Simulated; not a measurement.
# Free energy of CdO against volume

Monteponite (CdO), cubic, space group Fm3̄m (No. 225). Phonons at six volumes (PBEsol) give the vibrational free energy that is added to the static energy. Triangles mark the minima; the curves are shifted so that they don't overlap.

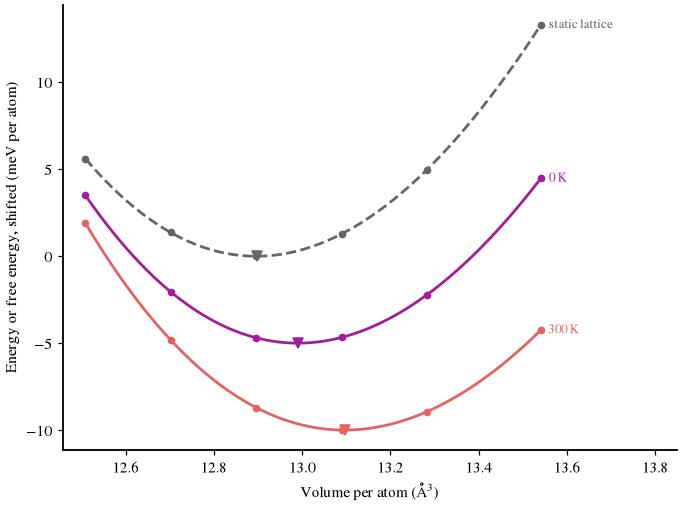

Zero-point vibrations alone move the best volume from 12.90 to 12.99 Å³ per atom, by 0.72 %. At 300 K the minimum lies at 13.10 Å³, 0.8 % above that at 0 K. Where phonons soften on expansion, a larger volume gains entropy, and with temperature that outweighs the elastic cost.

Values given without a source come from calculations.

Run time: 3.4 min on 8 threads of Arm Neoverse V1, shared host (DFPT phonons, PBEsol, CdO, 2 atoms, k-mesh 16×16×16, cutoff 420 eV, q-mesh 4×4×4).
